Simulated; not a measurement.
# The hydrogen interstitial H_i (bond centre, by O) in LiLaO2 (P2_1/c) at charge −1, part 2 of 2

One charge state (−1) of a hydrogen interstitial in LiLaO2 (P2_1/c), run in a cell of 64 host atoms with 1 H put in.

Plane-wave PAW DFT, PBEsol; relaxation and single points of a defect supercell at fixed charge in a uniform background.

So far: Set-up; Geometry, PBEsol.

## 2. Geometry, PBEsol (continued)

Level of this step: plane-wave PAW DFT, PBEsol; relaxation of all atoms of a defect supercell at fixed charge in a uniform background.

Relaxation path:

| step | energy less that of the first step (eV) | largest force component (eV/Å) |
| --- | --- | --- |
| 1 | 0.0000 | 8.0299 |
| 2 | -1.8093 | 5.2006 |
| 3 | -2.9527 | 4.0889 |
| 4 | -4.0679 | 2.5209 |
| 5 | -4.6833 | 1.0595 |
| 6 | -4.9945 | 1.1673 |
| 7 | -5.3603 | 1.7669 |
| 8 | -5.9514 | 1.7974 |
| 9 | -6.4825 | 1.4615 |
| 10 | -6.9351 | 0.9021 |
| 11 | -7.1856 | 0.4175 |
| 12 | -7.3565 | 0.2558 |
| 13 | -7.4211 | 0.2412 |
| 14 | -7.4312 | 0.1131 |
| 15 | -7.4370 | 0.0282 |
| 16 | -7.4374 | 0.0106 |

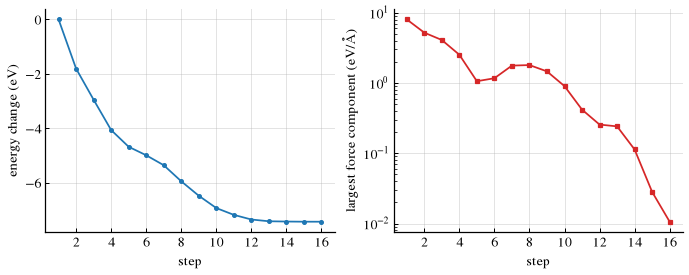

Energy and largest force along the relaxation.

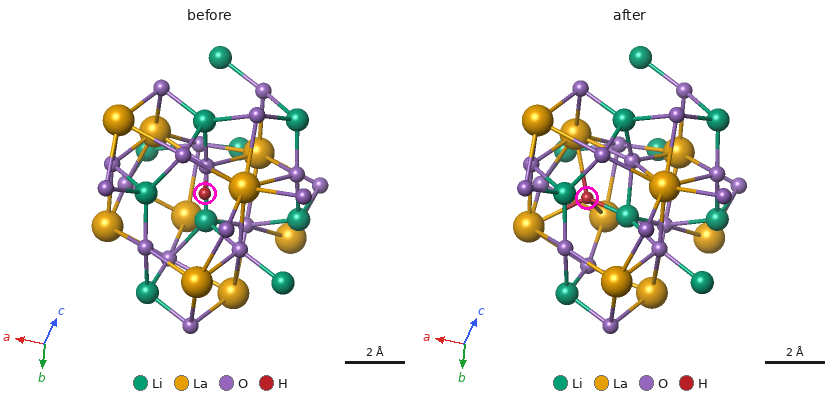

Before and after: the atoms that start within 5 Å of the centre. H65, which moves most, is ringed if it is among them.

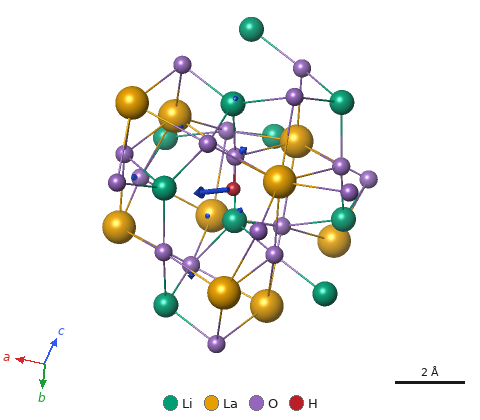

Displacements in the relaxation from the typed sites near the centre, scaled, the mean shift taken out; the longest in the cell stands for 1.58 Å.

The atoms that moved most (Å, from the sites as typed, ahead of the random displacement, the mean shift of all atoms taken out):

| atom | dx | dy | dz | length |
| --- | --- | --- | --- | --- |
| H65 | -1.324 | 0.426 | 0.745 | 1.578 |
| O57 | 0.236 | 0.068 | -0.219 | 0.329 |
| O45 | -0.084 | -0.229 | 0.076 | 0.256 |
| O39 | -0.192 | 0.065 | 0.046 | 0.208 |
| Li1 | 0.089 | 0.104 | -0.120 | 0.183 |
| La23 | 0.057 | -0.097 | 0.016 | 0.114 |
| La18 | 0.074 | 0.011 | 0.065 | 0.099 |
| Li7 | 0.089 | 0.032 | -0.008 | 0.095 |

The largest force component ends at 0.0106 eV/Å, within the tolerance of 0.02 eV/Å. The energy fell by 7.44 eV, counted from the randomly displaced start.

Neighbours of H65 at the end:

| atom | distance (Å) |
| --- | --- |
| Li1 | 1.691 |
| La23 | 2.223 |
| La28 | 2.278 |
| O39 | 2.294 |
| O57 | 2.348 |
| O45 | 2.375 |
| La18 | 2.378 |
| O56 | 2.759 |

## 3. Single point

Defect states can disperse in a cell of this size, so the energy is taken again at a 2×2×2 shifted mesh, on the relaxed structure. This run also reports how far each state near the gap is spread.

The sampling is now a 2×2×2 shifted mesh.

Contents of qm1.point/input.yaml:

```yaml
crystal:
  checkpoint: "../qm1.relax_smeared.run"
  host: checkpoint
total_charge: -1
basis:
  ecutwfc: 420
  xc_grid: 2
hamiltonian:
  xc: pbesol
kpoints:
  mp_grid: { grid: [2, 2, 2], shift: [0.5, 0.5, 0.5] }
scf:
  occupations: { method: fermi_dirac, width: 0.01 }
  max_iter: 60
output:
  forces: true
  eigenvalues: true
  charged_corrections:
    epsilon: [4.5, 4.58, 4.51]
    static_epsilon: [[20.94, 0.0, 1.74], [0.0, 19.87, 0.0], [1.74, 0.0, 23.55]]
    defect_position: [0.382164, 0.327148, 0.441644]
  eigenstates: { localisation: true }
  populations: true
  band_densities: [{ bands: [v1, v1] }, { bands: [c1, c1] }]
  write_density: true
  write_potential: true
  volumetric_format: npy
  elf: true
checkpoint:
  read: "../qm1.relax_smeared.run"
  write: "../qm1.point.run"
  compress: false
  write_wavefunctions: false
  write_every: 100000
```

The run is started by

```sh
$ dft run input.yaml --threads 4 --pin off --max-ram 7536MiB --backend cpu --events-out ev --progress --plain --runs-dir out
```

Numbers of over 12 decimals in the logs are rounded to 6 here.

What it wrote:

```text
[...]
crystal.checkpoint: the structure is that of <dir>, a `relax` run, at its step 16: its result, under pbesol at a charge of -1 e; 65 atoms read, 0 with a starting moment; crystal.structure_sha256 for this input is
La: projections on atomic orbitals take those of the free atom [Kr 4d10] 4f0 5s2 5p6 5d1 6s2, of charge +0.00 (hamiltonian.pseudopotentials.projection_atoms); the dataset's partial waves leave at most 1.9e-5 of an orbital's norm unspanned inside its sphere
[...]
Crystal: 65 atoms, lattice volume = 819.245 Å³
Basis set: ecut = 420 eV, 16015 PW (Γ), exchange–correlation on 150×128×150 points (8 copies of the dense FFT grid, shifted against one another)
Bands: 274, of which v1, the nominal top of the filled ones, is band 209 counted from 1 (208 counted from 0)
Symmetry: 1 space group operations
[...]
k-points: 4 of 8 (time reversal used)
[...]
iter 1 solved again at ethr=1.41e-7 eV; its pass at ethr=3.10e-3 eV (dr2=5.89e-4 eV) is discarded
[...]
SCF iter   6: F=-119880.577894 eV  HF=-119880.577894 eV  |F-HF|=1.82e-9  |Δ(HF+E_count)|=   2.78e-8  Δρ=7.98e-7  dr2=6.97e-9  ethr=2.39e-11  ⟨swp⟩=18.8  Hψ=7716  notcnv=0
SCF 1 converged in 6 iterations: F = -119880.577894 eV  dr2 = 6.97e-9
[...]
SCF converged after 6 iterations
Free energy (F): -119880.577894 eV
[...]
Internal energy: -119880.577894 eV  (E = F + TS)
E sigma→0 (E₀):  -119880.577894 eV
Fermi energy:    10.932916 eV
[...]
--- Forces (eV/Å), atoms counted from 1 ---
  atom   1  Li     0.00315711    -0.00640272    -0.00505750
  atom   2  Li     0.00100886     0.00172896    -0.00041702
  [... 4 atoms left out ...]
  atom   7  Li    -0.00022781     0.00008436     0.00278497
  [... 4 atoms left out ...]
  atom  12  Li     0.00033645    -0.00168137     0.00171783
  [... 4 atoms left out ...]
  atom  17  La    -0.00114963    -0.00577465    -0.00232797
  [... 5 atoms left out ...]
  atom  23  La     0.00092808    -0.00341856     0.00142481
  [... 1 atom left out ...]
  atom  25  La    -0.00177094     0.00507247     0.00138715
  [... 7 atoms left out ...]
  atom  33  O      0.00437002    -0.00283908     0.00299208
  [... 23 atoms left out ...]
  atom  57  O     -0.00543492     0.00554262     0.00292730
  [... 3 atoms left out ...]
  atom  61  O     -0.00022196     0.00166719    -0.00221023
  [... 3 atoms left out ...]
  atom  65  H      0.00109364    -0.00831054     0.00922529
  max |Σ_I F_I| component: 1.68e-5 eV/Å
--- Charged-cell corrections in eV (Makov–Payne, q = -1.000 e, ε = [4.500, 4.580, 4.510] of the electrons, [[20.940, 0.000, 1.740], [0.000, 19.870, 0.000], [1.740, 0.000, 23.550]] with the ions) ---
[...]
F Makov-Payne    = n/a  (the rows are of the electrons' constant alone; dft place-levels tells what screens the charge)
[...]
--- Band table (eV) ---
[...]
[... further k-points left out ...]
--- Löwdin populations: 65 sites ---
  site symbol       q [e]
     0     Li      2.2577
     1     Li      2.2596
  [... 4 atoms left out ...]
     6     Li      2.2597
  [... 4 atoms left out ...]
    11     Li      2.2558
  [... 4 atoms left out ...]
    16     La     10.2770
  [... 5 atoms left out ...]
    22     La     10.3048
  [... 1 atom left out ...]
    24     La     10.2810
  [... 7 atoms left out ...]
    32      O      6.6710
  [... 23 atoms left out ...]
    56      O      6.6973
  [... 3 atoms left out ...]
    60      O      6.7383
  [... 3 atoms left out ...]
    64      H      1.1890
  spilling = 0.004497 (of n_electrons = 418.000000)
--- Band densities, each state counted as filled ---
  window                                       electrons  max residual (eV)  cut levels
  bands: [v1, v1]                               2.000000             1.1e-9           0
  bands: [c1, c1]                               2.000000             1.7e-4           0
```

It took 90 s on 4 threads of Arm Neoverse V1, shared host; peak memory 4.2 GiB; 5.9 min of CPU time.

Under PBEsol at a 2×2×2 shifted mesh the largest force component on this structure is 0.01 eV/Å.

From eigenstates.tsv, first k-point; energies on the run's zero. The participation number counts the atoms that a state is spread over, of 65; bands count from 0.

| spin | band | energy (eV) | occupation | participation | largest share on | share |
| --- | --- | --- | --- | --- | --- | --- |
| both | 203 | 8.390 | 2.00 | 33.5 | O58 | 0.05 |
| both | 204 | 8.397 | 2.00 | 32.0 | O52 | 0.06 |
| both | 205 | 8.434 | 2.00 | 28.0 | O49 | 0.09 |
| both | 206 | 8.538 | 2.00 | 32.0 | O47 | 0.06 |
| both | 207 | 8.578 | 2.00 | 30.4 | O43 | 0.06 |
| both | 208 | 9.319 | 2.00 | 6.0 | H65 | 0.35 |
| both | 209 | 12.694 | 0.00 | 41.0 | La24 | 0.06 |
| both | 210 | 12.706 | 0.00 | 42.6 | La26 | 0.05 |
| both | 211 | 12.744 | 0.00 | 38.3 | La22 | 0.06 |
| both | 212 | 12.808 | 0.00 | 32.6 | La27 | 0.07 |
| both | 213 | 12.908 | 0.00 | 38.9 | La22 | 0.05 |

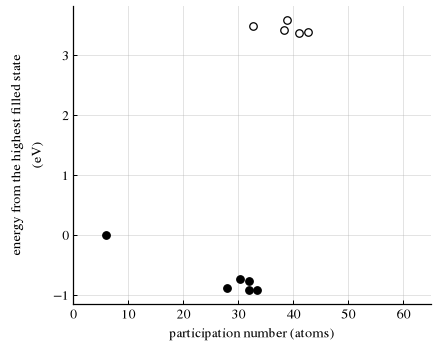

States next to the filling edge at the first k-point: energy against spread. Filled marks are occupied, open marks empty.

Under PBEsol at the first k-point of a 2×2×2 shifted mesh, the highest filled state is spread over 6 of 65 atoms, and the lowest empty one, 3.38 eV above it, is spread over 41 of 65 atoms.

Valence electrons by atom (Löwdin), nearest atoms first, with the excess over far atoms of the same element, which can also hold differences between inequivalent host sites (the log counts sites from 0):

| atom | distance from the centre (Å) | electrons | excess |
| --- | --- | --- | --- |
| Li1 | 0.80 | 2.258 | -0.002 |
| O57 | 1.20 | 6.697 | -0.007 |
| H65 | 1.58 | 1.189 | - |
| O61 | 2.49 | 6.738 | 0.034 |
| O33 | 2.52 | 6.671 | -0.033 |
| La17 | 2.62 | 10.277 | 0.000 |
| La25 | 2.77 | 10.281 | 0.004 |
| La23 | 2.79 | 10.305 | 0.028 |

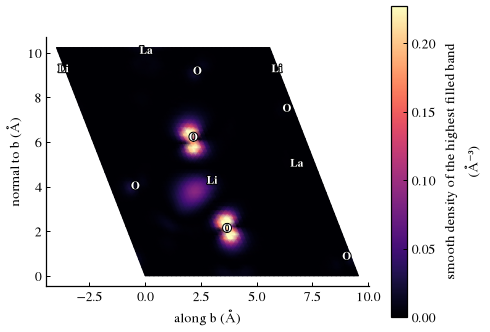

Smooth density of the highest filled band in the bc plane at fractional x = 0.382, through the centre, with atoms of Li and La and O within 0.45 Å of it.

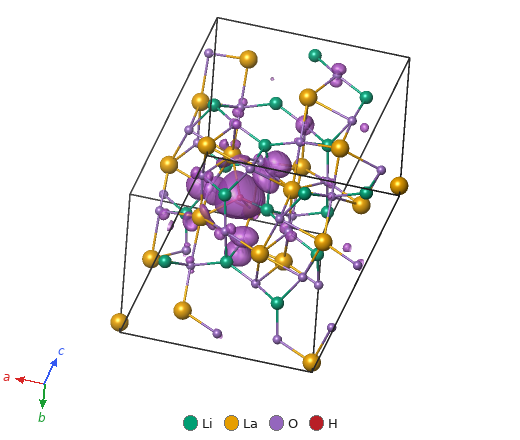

Surface of smooth density of the highest filled band = 0.015 Å⁻³, which holds about 70 % of the integral of its size. Bonds to atoms that aren't drawn are left out.

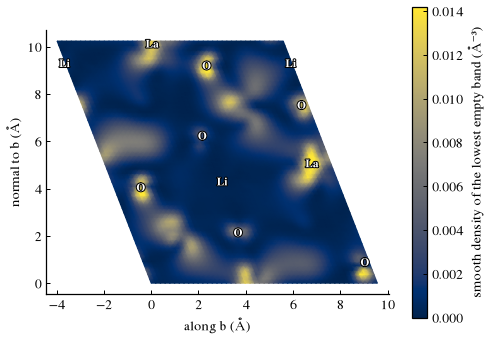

Smooth density of the lowest empty band in the bc plane at fractional x = 0.382, through the centre, with atoms of Li and La and O within 0.45 Å of it.

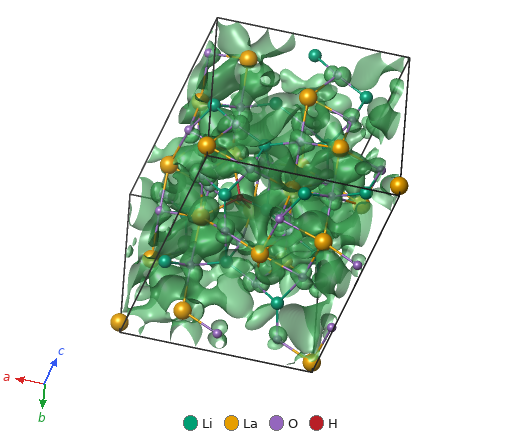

Surface of smooth density of the lowest empty band = 0.003 Å⁻³, which holds about 70 % of the integral of its size. Bonds to atoms that aren't drawn are left out.

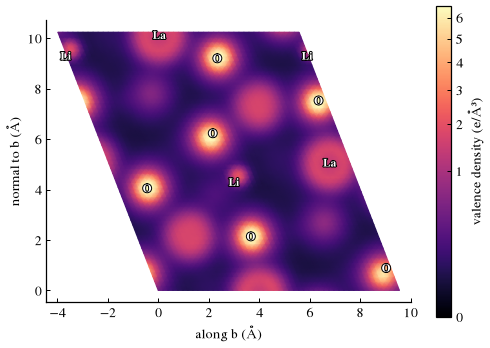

Valence density in the bc plane at fractional x = 0.382, through the centre, with atoms of Li and La and O within 0.45 Å of it. It is the smooth field of the valence electrons, not physical close to the nuclei. The colour scale is stretched toward low values.

From the caveats of place-levels on the PBEsol run of this state at a 2×2×2 shifted mesh, each cut to its opening words:

- charge −1: it parts from the run at its places by a charge that spreads by about 1.6 Å along one vector (1.4 Å or more is wide), by its potential at epsilon [4.5, 4.58, [...]
- charge −1: its displacements don't fall off away from the defect: farther atoms stand 0.027 Å off the host's places

## 4. Results

| Quantity | Value |
| --- | --- |
| charge | −1 |
| total moment | none, the run has no spin polarisation |
| energy gained in the first finished relaxation of this state as set up | 7.44 eV, from the start as set up |
| largest displacement from the places given at the start | 1.58 Å |
| neighbours of H65 | Li 1.69, La 2.22, La 2.28, O 2.29, O 2.35, O 2.37, La 2.38 Å |
| highest filled state at the first k-point | spread over 6 of 65 atoms |
| lowest empty state at the first k-point | 3.38 eV above it, spread over 41 of 65 atoms |

In words: At charge −1 the cell relaxes by 7.44 eV from its start (a figure that depends in part on that start) in its first finished relaxation; after the last one (PBEsol) atoms stand up to 1.58 Å from the places given at the start; at the first k-point the highest filled state is spread over 6 of 65 atoms and the lowest empty one lies 3.38 eV above it. place-levels (PBEsol) holds charge −1 at 0 μB (lowest) and 2 μB (2.67 eV over the lowest), and puts (0/−1) at 1.03 eV (no change of the lowest state) above the valence top, with a gap of 3.74 eV. The energy fell by 7.437 eV from the randomly displaced start; against the sites as typed, H65 ends farthest off, by 1.58 Å, once the mean shift is taken out. H65 ends 1.58 Å from where it was put, so the defect's name tells the start alone. Against a neutral run at the same places, place-levels reads the difference in charge as wide (1.56 Å where it is widest against the cell, wide from 1.45 Å); the carrier so read can be that of either run. Fixed occupations did not converge here, and a width of 0.01 eV did. What this leaves open: PBEsol makes the gap too small and tends to spread out bound carriers; spin–orbit coupling, which can matter with heavy atoms, is left out.

[Logs are printed without paths, hosts, clocks, repeated set-up lines and the standing remarks that a program may print on its own settings, such as how far it seeks lower states.]

[Hosts, paths, dates, database ids (printed as entryN), source tags and the programs' standing remarks are cut or masked in the printed files.]

[A defect's name tells the site on which it was built; relaxed atoms can leave that site.]

[For some hosts the program warned that the k-mesh of the response run may be too coarse for force constants and the static dielectric constant; such warnings are not shown here.]
